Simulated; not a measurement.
Run report: Hf16PS31, single-point calculation (part 1 of 2)

System: Hf16PS31 (defect cell, 48 atoms in the cell).
Method: DFT, PBE, dispersion d3bj, plane waves, PAW, spin-polarised.

The structure derives from a Materials Project entry.

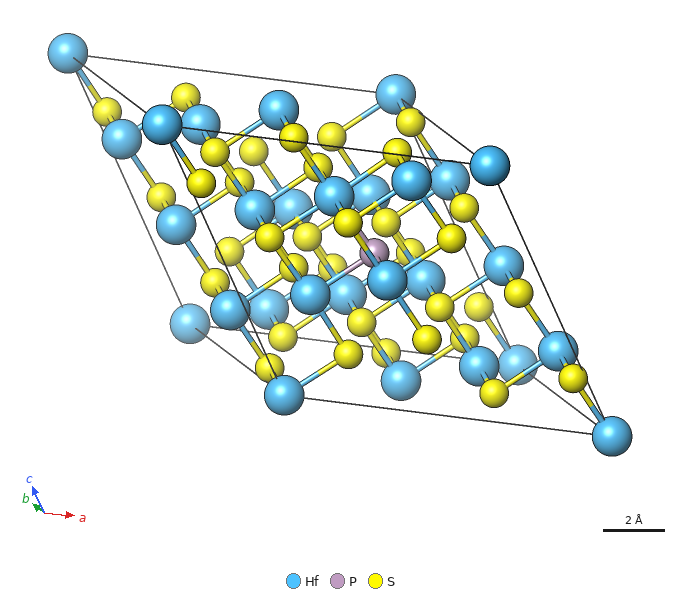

*The structure as given in the input (ball-and-stick view of the cell of the calculation, seen at an oblique angle). An atom can appear more than once, as a periodic image.*

**Input**
```yaml
crystal:
  lattice:
    - [-1.8029314157, 9.3683064435, -5.7703876582]
    - [1.8029314157, -9.3683064435, -5.7703876582]
    - [-9.0146570783, -3.1227688145, 5.7703876582]
  atoms:
    - { symbol: Hf, position: [0.2489976544, 0.6237814305, 0.8752162238] }
    - { symbol: Hf, position: [0.4988772944, 0.4981208052, -0.0005558573] }
    - { symbol: Hf, position: [0.2510428161, 0.3758810251, 0.6250610639] }
    - { symbol: Hf, position: [-0.0006632863, 0.7499472573, 0.7497630497] }
    - { symbol: Hf, position: [0.5022846803, 0.2516818752, 0.746436551], spin: 0.25 }
    - { symbol: Hf, position: [0.7498305244, 0.1248338209, 0.8749967035] }
    - { symbol: Hf, position: [3.73241e-05, 0.9994655263, 0.0013846403] }
    - { symbol: Hf, position: [0.4988772944, 0.7494331517, 0.2507564892] }
    - { symbol: Hf, position: [0.7489292432, 0.6241654092, 0.374763834] }
    - { symbol: Hf, position: [0.2574486603, 0.1295331723, 0.377915488], spin: 0.25 }
    - { symbol: Hf, position: [-0.0006632863, 0.499573664, 0.4993894564] }
    - { symbol: Hf, position: [0.5022846803, 1.0058481294, 0.5006028051], spin: 0.25 }
    - { symbol: Hf, position: [0.7470457569, 0.8734628587, 0.6250969434] }
    - { symbol: Hf, position: [0.7470457569, 0.3719488135, 0.1235828982] }
    - { symbol: Hf, position: [0.2510428161, 0.8759817522, 0.125161791] }
    - { symbol: Hf, position: [3.73241e-05, 0.2486526839, 0.2505717978] }
    - { symbol: P, position: [0.5510498696, 0.2592226027, 0.5418272669], spin: 0.25 }
    - { symbol: S, position: [0.7951746976, 0.1257644092, 0.668509877] }
    - { symbol: S, position: [0.5430342666, 0.000173295, 0.2895056472] }
    - { symbol: S, position: [0.2925657132, 0.3789169737, 0.4168062125] }
    - { symbol: S, position: [0.7920046424, 0.8751640012, 0.4172772172] }
    - { symbol: S, position: [0.0422668214, 0.7510523905, 0.5412144309] }
    - { symbol: S, position: [0.2920927115, 0.6268370904, 0.6671779867] }
    - { symbol: S, position: [0.7951746976, 0.3766648206, 0.9194102884] }
    - { symbol: S, position: [0.0428271796, 0.2505710794, 0.0422561002] }
    - { symbol: S, position: [0.5414927776, 0.7498233902, 0.0416693874] }
    - { symbol: S, position: [0.2925657132, 0.1257595007, 0.1636487395] }
    - { symbol: S, position: [0.7920046424, 0.6247274252, 0.1668406412] }
    - { symbol: S, position: [0.0410138008, 0.5003944931, 0.2915299021] }
    - { symbol: S, position: [0.0410138008, -0.0005161013, 0.7906193077] }
    - { symbol: S, position: [0.5430342666, 0.5035286193, 0.7928609715] }
    - { symbol: S, position: [0.2920927115, 0.8749147248, 0.9152556211] }
    - { symbol: S, position: [0.9552267375, 0.4976827245, 0.707544013] }
    - { symbol: S, position: [0.2058980351, 0.3727924415, 0.8326330986] }
    - { symbol: S, position: [0.9571101111, 0.2486934971, 0.4588988173] }
    - { symbol: S, position: [0.7062420665, 0.6210261206, 0.583242578] }
    - { symbol: S, position: [0.2081995934, 0.1252698829, 0.5830519753] }
    - { symbol: S, position: [0.4579669142, 0.9997272071, 0.7082397071] }
    - { symbol: S, position: [0.7061734192, 0.872788541, 0.8336779161] }
    - { symbol: S, position: [0.2058980351, 0.6232649366, 0.0831055936] }
    - { symbol: S, position: [0.4564292938, 0.4979888669, 0.2084404269] }
    - { symbol: S, position: [0.9586639266, 0.9993096246, 0.209354302] }
    - { symbol: S, position: [0.7062420665, 0.3729994885, 0.3352159459] }
    - { symbol: S, position: [0.2081995934, 0.875147618, 0.3329297105] }
    - { symbol: S, position: [0.456301556, 0.7491814761, 0.4581908686] }
    - { symbol: S, position: [0.456301556, 0.2481106874, 0.9571200799] }
    - { symbol: S, position: [0.9571101111, 0.7482112938, 0.958416614] }
    - { symbol: S, position: [0.7061734192, 0.1224955031, 0.0833848781] }
  host:
    lattice:
      - [3.6058628313, 0.0, 0.0]
      - [-1.8029314157, 3.1227688145, 0.0]
      - [0.0, 0.0, 5.7703876582]
    atoms:
      - { symbol: Hf, position: [0.0, 0.0, 0.0] }
      - { symbol: S, position: [0.6666666667, 0.3333333333, 0.7476059817] }
      - { symbol: S, position: [0.3333333333, 0.6666666667, 0.2523940183] }
basis:
  ecutwfc: 420
  xc_grid: 2
kpoints:
  mp_grid: { grid: [2, 2, 2], shift: [0.5, 0.5, 0.5] }
hamiltonian:
  xc: pbe
  dispersion: d3bj
scf:
  occupations: { method: cold, width: 0.1 }
output:
  forces: true
  eigenvalues: true
magnetization:
  spin_polarized: true
```

Run on 4 threads of Intel Xeon (Granite Rapids), 192 GiB of memory available, shared host.

Launched with:
```bash
dft run input.yaml --threads 4 --pin off --max-ram 10240MiB --backend cpu --events-out ev --progress --plain --runs-dir out
```

**Output**
```
Engine: dft, x86_64-unknown-linux-gnu
Pseudopotentials: kind: paw
Pseudopotential: Hf, paw, valence charge 26, recommended cutoff 420 eV (normal), Hf.paw
Pseudopotential: P, paw, valence charge 5, recommended cutoff 420 eV (normal), P.paw
Pseudopotential: S, paw, valence charge 6, recommended cutoff 420 eV (normal), S.paw
Functional definition: PBE
  parameter kappa = 0.804
  parameter beta = 0.06672455060314922
  exchange = pbe_x(kappa = kappa, mu = beta*pi^2/3)
  correlation = pbe_c(beta = beta)
Crystal: 48 atoms, lattice volume = 1039.619 Å³
Basis set: ecut = 420 eV, 20319 PW (Γ), exchange–correlation on 150×150×150 points (8 copies of the dense FFT grid, shifted against one another)
Bands: 365, of which v1, the nominal top of the filled ones, is band 304 counted from 1 (303 counted from 0)
Symmetry: 2 space group operations
Space group: Cm (ITA 8), of the structure as read, at distance tolerance 1.0e-4 Å
Magnetic group: BNS 8.32 (UNI 39), of the structure as read, at distance tolerance 1.0e-4 Å
k-points: 4 of 8 (time reversal used)
Non-local potential: Hf, projectors of the file, l = 0: 3, l = 1: 2, l = 2: 2, l = 3: 3
Non-local potential: P, projectors of the file, l = 0: 2, l = 1: 2, l = 2: 2
Non-local potential: S, projectors of the file, l = 0: 2, l = 1: 2, l = 2: 2
PAW form: soft (Blöchl's): semilocal exchange-correlation on the pseudo side does not see the compensation charge
PAW one-centre angular grid: Hf, 590 points (default); XC on 64 Gauss nodes
PAW one-centre angular grid: P, 110 points (default); XC on 64 Gauss nodes
PAW one-centre angular grid: S, 110 points (default); XC on 64 Gauss nodes
Initial density: superposition of atomic densities (chi_scale 0.1, normalization cell, long waves kept (reshape's long-wave potential 0.13 eV rms))
Starting moments: Σ|m| = 1 μB on 4 of 48 sites
Initial wavefunctions: pseudopotential atomic-orbital guess
Functional: x = pbe(κ = 0.804, μ = 0.2195149727645171), c = pbe(β = 0.06672455060314922)
SCF iter   1: F=—  HF=-280374.891794 eV  |F-HF|=—  |Δ(HF+E_count)|=         —  Δρ=3.12e-2 (↑3.05e-2 ↓3.12e-2)  dr2=1.29e2  dr2_m=2.60e-2  M=0.004 μB ∫|m|=0.175 μB  β_m=0.30  ethr=3.10e-3  ⟨swp⟩=6.0  Hψ=10657  notcnv=0  defer=3
Mixer restart at iter 1: flushing history
preconditioner: auto → Resta (q_TF=auto, 2.494 Å⁻¹)  ε∞=5.3  [insulator: Δε(μ)=0.299 eV  Ē_g=12.135 eV  σ=0.100 eV  W_gap=0.97  n_scr=288 (ndim 8)  ℏωp=25.2 eV  f_vac=0.015  D(μ)=0.91/eV (n_scr^D=0)  ε∞_Penn≈5.3]
spin=Collinear: Resta preconditioning applied to the charge; magnetization (m = ρ↑ − ρ↓) channel mixes plain (no charge-response kernel on spin).
SCF iter   2: F=—  HF=-280357.572851 eV  |F-HF|=—  |Δ(HF+E_count)|=    1.73e1  Δρ=1.80e-2 (↑1.74e-2 ↓1.80e-2)  dr2=3.82e1  dr2_m=1.33e-2  M=0.009 μB ∫|m|=0.135 μB  β_m=0.45  ethr=3.10e-3  ⟨swp⟩=3.0  Hψ=4154  notcnv=0  defer=426
SCF iter   3: F=—  HF=-280350.108577 eV  |F-HF|=—  |Δ(HF+E_count)|=    7.46e0  Δρ=6.80e-3 (↑6.70e-3 ↓6.80e-3)  dr2=3.22e0  dr2_m=1.77e-3  M=0.008 μB ∫|m|=0.074 μB  β_m=0.48  ethr=3.10e-3  ⟨swp⟩=3.4  Hψ=3808  notcnv=0  defer=426
SCF iter   4: F=—  HF=-280349.673326 eV  |F-HF|=—  |Δ(HF+E_count)|=   4.35e-1  Δρ=3.52e-3 (↑3.52e-3 ↓3.51e-3)  dr2=6.53e-1  dr2_m=2.40e-4  M=0.003 μB ∫|m|=0.035 μB  β_m=0.54  ethr=5.30e-4  ⟨swp⟩=2.4  Hψ=5267  notcnv=0  defer=440
SCF iter   5: F=—  HF=-280349.726631 eV  |F-HF|=—  |Δ(HF+E_count)|=   5.33e-2  Δρ=1.36e-3 (↑1.36e-3 ↓1.36e-3)  dr2=9.06e-2  dr2_m=8.00e-6  M=-0.000 μB ∫|m|=0.011 μB  β_m=0.67  ethr=1.08e-4  ⟨swp⟩=2.0  Hψ=4804  notcnv=0  defer=440
SCF iter   6: F=—  HF=-280349.749260 eV  |F-HF|=—  |Δ(HF+E_count)|=   2.26e-2  Δρ=4.07e-4 (↑4.04e-4 ↓4.07e-4)  dr2=1.05e-2  dr2_m=2.11e-6  M=-0.001 μB ∫|m|=0.002 μB  β_m=0.84  ethr=1.49e-5  ⟨swp⟩=2.0  Hψ=4266  notcnv=0  defer=440
SCF iter   7: F=—  HF=-280349.766214 eV  |F-HF|=—  |Δ(HF+E_count)|=   1.70e-2  Δρ=1.58e-4 (↑1.57e-4 ↓1.58e-4)  dr2=2.04e-3  dr2_m=6.70e-8  M=-0.000 μB ∫|m|=0.001 μB  β_m=0.92  ethr=1.73e-6  ⟨swp⟩=2.2  Hψ=5250  notcnv=0  defer=440
SCF iter   8: F=—  HF=-280349.767829 eV  |F-HF|=—  |Δ(HF+E_count)|=   1.61e-3  Δρ=9.42e-5 (↑9.42e-5 ↓9.41e-5)  dr2=7.46e-4  dr2_m=2.21e-9  M=0.000 μB ∫|m|=0.000 μB  β_m=0.75  ethr=3.36e-7  ⟨swp⟩=2.4  Hψ=5410  notcnv=0  defer=440
SCF iter   9: F=—  HF=-280349.767773 eV  |F-HF|=—  |Δ(HF+E_count)|=   5.61e-5  Δρ=4.04e-5 (↑4.04e-5 ↓4.03e-5)  dr2=1.25e-4  dr2_m=2.76e-9  M=-0.000 μB ∫|m|=0.000 μB  β_m=0.76  ethr=1.23e-7  ⟨swp⟩=2.0  Hψ=5448  notcnv=0  defer=440
SCF iter  10: F=—  HF=-280349.752905 eV  |F-HF|=—  |Δ(HF+E_count)|=         —  Δρ=6.32e-5 (↑6.32e-5 ↓6.30e-5)  dr2=6.11e-4  dr2_m=1.42e-9  M=-0.000 μB ∫|m|=0.000 μB  β_m=0.76  ethr=2.06e-8  ⟨swp⟩=2.1  Hψ=5329  notcnv=0  defer=440
Mixer restart at iter 10: flushing history
iteration 10: the input's own smearing fills from here on; a Gaussian of 0.1 eV has filled iterations ahead of it
SCF iter  11: F=—  HF=-280349.752836 eV  |F-HF|=—  |Δ(HF+E_count)|=   6.94e-5  S|Δr|=    0.00e0  Δρ=3.03e-5 (↑3.03e-5 ↓3.03e-5)  dr2=1.15e-4  dr2_m=2.50e-10  M=-0.000 μB ∫|m|=0.000 μB  β_m=0.68  ethr=2.06e-8  ⟨swp⟩=3.0  Hψ=5244  notcnv=0  defer=440
SCF iter  12: F=—  HF=-280349.752822 eV  |F-HF|=—  |Δ(HF+E_count)|=   1.39e-5  S|Δr|=    0.00e0  Δρ=9.74e-6 (↑9.74e-6 ↓9.73e-6)  dr2=6.47e-6  dr2_m=1.07e-10  M=-0.000 μB ∫|m|=0.000 μB  β_m=0.80  ethr=1.90e-8  ⟨swp⟩=2.1  Hψ=4217  notcnv=0  defer=440
SCF iter  13: F=—  HF=-280349.752822 eV  |F-HF|=—  |Δ(HF+E_count)|=   5.57e-7  S|Δr|=    0.00e0  Δρ=4.55e-6 (↑4.55e-6 ↓4.55e-6)  dr2=1.81e-6  dr2_m=9.53e-12  M=0.000 μB ∫|m|=0.000 μB  β_m=0.70  ethr=1.07e-9  ⟨swp⟩=2.0  Hψ=4880  notcnv=0  defer=440
SCF iter  14: F=—  HF=-280349.752822 eV  |F-HF|=—  |Δ(HF+E_count)|=   6.00e-7  S|Δr|=    0.00e0  Δρ=2.32e-6 (↑2.32e-6 ↓2.32e-6)  dr2=3.48e-7  dr2_m=1.22e-12  M=0.000 μB ∫|m|=0.000 μB  β_m=0.69  ethr=2.98e-10  ⟨swp⟩=2.0  Hψ=4884  notcnv=0  defer=440
SCF iter  15: F=-280349.752823 eV  HF=-280349.752823 eV  |F-HF|=6.58e-8  |Δ(HF+E_count)|=   3.34e-7  S|Δr|=    0.00e0  Δρ=9.19e-7 (↑9.19e-7 ↓9.19e-7)  dr2=6.14e-8  dr2_m=2.68e-13  M=0.000 μB ∫|m|=0.000 μB  ethr=1.65e-11  ⟨swp⟩=13.9  Hψ=16130  notcnv=0
SCF 1 converged in 15 iterations: F = -280349.752823 eV  dr2 = 6.14e-8
  greatest PAW one-centre occupation: 0.999 electrons in one spin orbital (limit 2), on the Hf atom at site 5 (counted from 0), in its partial waves of l = 0
```

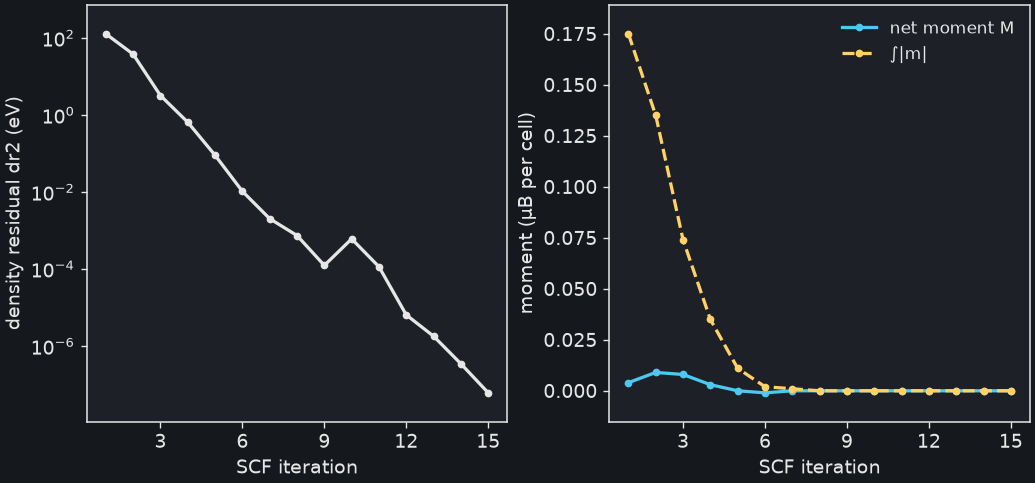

*Convergence of the self-consistent field: density residual dr2 and magnetic moment against the SCF iteration.*

The residual comes down, with one marked jump up, by a factor of about 5, at step 10. The net moment stays at 0.0 μB per cell, and ∫|m| falls to zero.

```
WARN: the starting moments were not kept: the SCF closed with an absolute magnetisation of 1.4e-6 μB, where they sum to 1 μB in size (4 sites). That is at most 0.1 of that sum. Measured as dr2_m measures the in/out step, that magnetisation stands 2.3e-14 eV from none, at or under the dr2_threshold of 1.0e-7 eV: it is no larger than a step whose dr2_m would equal this threshold. The system may hold no moment; this SCF shows only that its start led to no more than that. To try another start: raise the starting moments (crystal.atoms[].spin, magnetization.per_species, magnetization.initial_magnetization, or on a non-collinear deck that types none of these the spinor_matrix: blocks that start its atoms; where the total moment is fixed, keep their sum and leave initial_magnetization as it is; typed ones take the place of any that the run laid by itself, positive ones on a crystal's lanthanoids without a Hubbard term where scf.initial_density.shell_occupations: [] is typed) or, if the notice of its spin-set hold's release reads "site moments contracting" or "site moments show no strong build", lengthen the hold (scf.mixing.spin_hold: { on: { confirm: 4 } }). Each may lead to a state that holds a moment. A second SCF, from the converged charge density, with the starting moments and any scf.initial_density.shell_occupations laid on it anew, would have followed, and was not run: the deck does not ask for one (magnetization.retry_lost_moments is false, the default). To let it run, set magnetization.retry_lost_moments: true and run the deck again, where that key's refused combinations let it; where memory then withholds it, that run's warning says so.
this state was not tested for a lower state beside it, because cold or Methfessel-Paxton smearing, or corrected tetrahedra, fill the levels in a way that the test cannot read (fill_not_monotonic; see scf.lower_state_search)
SCF converged after 15 iterations
Magnetization: 0.0000 μB (303.5000 up, 303.5000 down)
Absolute magnetization: 0.0000 μB (∫|ρ↑−ρ↓|, with the PAW one-centre terms)
Spin contamination: 0.0000 ħ² per cell (⟨S²⟩ above its minimum at these occupations)
Per-site moments (μB) at R_I (Å): [(-8.94942267301748e-9, 1.046400397584618), (-1.2314094491600911e-8, 1.042989653701709), (-1.3987635550882687e-8, 1.0448261195354587), (-7.995271585232494e-10, 1.0429152146958058), (3.767192478405211e-8, 1.047715015812478), (-1.6269337138409773e-8, 1.0454591612124), (-1.0076797109214456e-8, 1.0424784682038444), (-1.2314094522225282e-8, 1.042989653701709), (1.3182162317844928e-9, 1.0465080110778822), (4.0451919016463734e-8, 1.0461692894954182), (-7.99527022527329e-10, 1.0429152146958063), (3.7671924776291936e-8, 1.0477150158124782), (-1.312846907475335e-8, 1.0423209077058782), (-1.3128469293737671e-8, 1.0423209077058775), (-1.398763522262503e-8, 1.044826119535459), (-1.007679710811115e-8, 1.042478468203845), (1.6016817953004603e-7, 1.0461692894954182), (7.21706680093468e-9, 1.0432021722022176), (3.1658394494337334e-9, 1.0446733384208868), (4.6252075092525e-10, 1.0436976624297516), (6.56033541368621e-9, 1.0465080110778822), (6.883584671894206e-10, 1.0490195030929736), (6.331411624754931e-9, 1.0477330526705861), (7.217066827500505e-9, 1.0432021722022176), (4.385107592207665e-9, 1.048013700927589), (8.735107230305598e-9, 1.0467190761913157), (4.625208560712004e-10, 1.0436976624297516), (6.560335125872038e-9, 1.0465080110778824), (3.4593873964808796e-9, 1.0429152146958063), (3.459387497347457e-9, 1.0429152146958058), (3.1658393146468206e-9, 1.0446733384208857), (6.331412045738966e-9, 1.047733052670587), (7.951786835657494e-9, 1.050471799437481), (8.179782330072925e-9, 1.046400397584618), (7.119537165438668e-9, 1.0478025533896558), (9.98973038167519e-9, 1.046774046915898), (-1.3913812373945511e-8, 1.045321853174743), (1.6247011094816003e-9, 1.0454591612124), (7.1387351222040995e-9, 1.044207703818765), (8.179782326522787e-9, 1.046400397584618), (9.48643460894384e-9, 1.0465389251113781), (-3.5706372660310836e-9, 1.0424784682038444), (9.989730583048477e-9, 1.0467740469158984), (-1.3913812472068512e-8, 1.045321853174743), (8.314309645941157e-9, 1.0423209077058782), (8.31430981332931e-9, 1.0423209077058775), (7.119537038313338e-9, 1.0478025533896551), (7.138735126518673e-9, 1.0442077038187647)]
Free energy (F): -280349.752823 eV
Harris-Foulkes:  -280349.752823 eV  (|F-HF|=6.58e-8)
Internal energy: -280349.764450 eV  (E = F + TS)
E sigma→0 (E₀):  -280349.756698 eV
Entropy (-TS):   0.011627 eV (0.242 meV/atom)
Fermi energy:    9.623097 eV
Step filling:    the computed levels leave a gap of 0.1720 eV = 1.7 smearing widths at the electron count; against every level under it full and every level over it empty, smearing changes F+E_penalty+E_count by +8.988 meV and its σ→0 estimate by +5.113 meV
--- Per-component energies (eV) ---
  E_band       = -3033.252136
  E_kinetic    = 10124.113513
  E_local      = -128185.946821  (includes V_loc(G=0)·N_el)
  E_nonlocal   = -18982.455689
  E_hartree    = 59203.546807
  E_xc         = -7873.376708
  E_vxc        = -7030.893070  (∫ρ·V_xc dr)
  E_paw        = -130009.914154  (= ΣΔE_a)
  E_vpaw       = 22634.849074  (= ΣTr[D̂ρ^β])
  E_aug_tail   = 0.000031  (compensation charges beyond the density's cutoff)
  E_ewald      = -64609.329848
  E_disp       = -16.401580  (pairwise vdW)
  E_smearing   = 0.011627  (= −TS)
  E_closure    = -0.000000  (closes the sum)
  Σ components = -280349.752823   (vs F -280349.752823, Δ=0.00e0)
```

Cost: the run behind this (48 atoms in its input) took 1.9 min of wall time on 4 threads of Intel Xeon 6975P-C (Granite Rapids). The machine was shared, and the program was a development build.
